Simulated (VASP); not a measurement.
# The band structure of Bi₂Pd, by element

Urvantsevite (Bi₂Pd), tetragonal, space group I4/mmm (No. 139), with a = 3.360 Å and c = 12.817 Å. Calculated in VASP with the PBEsol functional (9 × 9 × 9 k-points). The size of the dots shows how much of each state lies on each element, as shares of the weight projected on atoms.

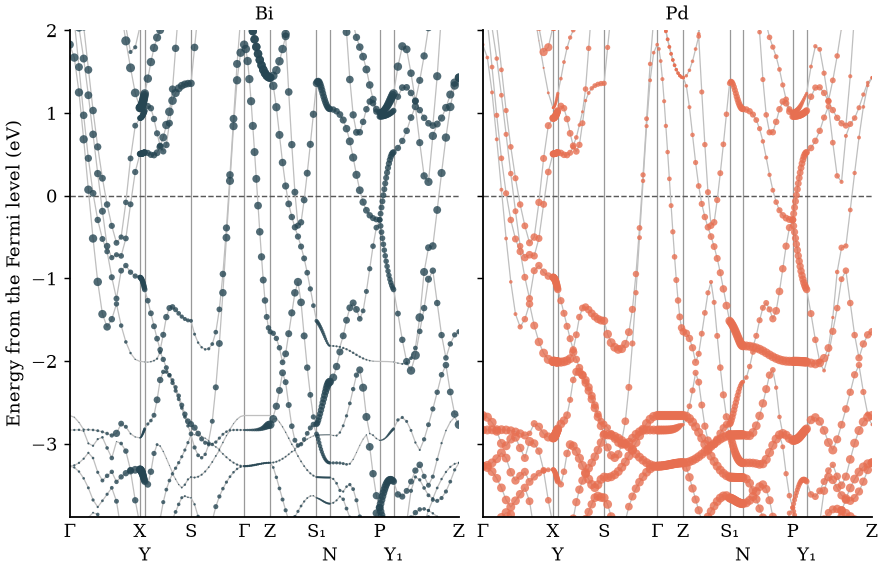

Within 0.3 eV of the Fermi level the states on these lines have 56 % of their weight on Bi and 44 % on Pd. Spin–orbit coupling is left out; with Bi in the crystal it would split and shift some of these bands, gaps included.

Cost of the run (VASP, SCF and bands, PBEsol, Bi2Pd, 3 atoms, k-mesh 9×9×9, cutoff 400 eV): 3.6 min of wall time on 2 MPI ranks of AMD EPYC 9R45 (Zen 5), shared host.
